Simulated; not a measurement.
# Relaxation around a B interstitial in SnO₂

A B interstitial in SnO₂, a crystal with space group P4₂/mnm: charge state +1, in a supercell of 73 atoms. The atoms were relaxed with r²SCAN.

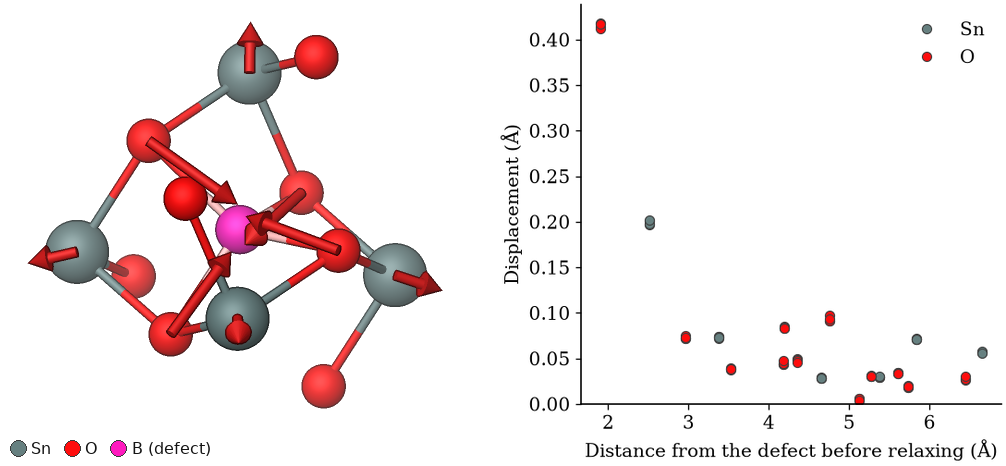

Left: the surroundings of the defect before relaxing, with arrows 4 times as long as the displacements. Right: how far each other atom moves.

The nearest neighbours of the B atom are four O. Their distance from it shrinks from 1.90 to 1.50 Å on average. The largest displacement of another atom is 0.42 Å; beyond 4.8 Å, half the shortest distance between a defect and its periodic image, no atom moves by more than 0.08 Å.

Measured cost: 4.9 min on 4 threads of Arm Neoverse V1, shared host (relaxation of atoms, r2SCAN, Sn24BO48, 73 atoms, charge +1, k-mesh 1×1×1, cutoff 500 eV).
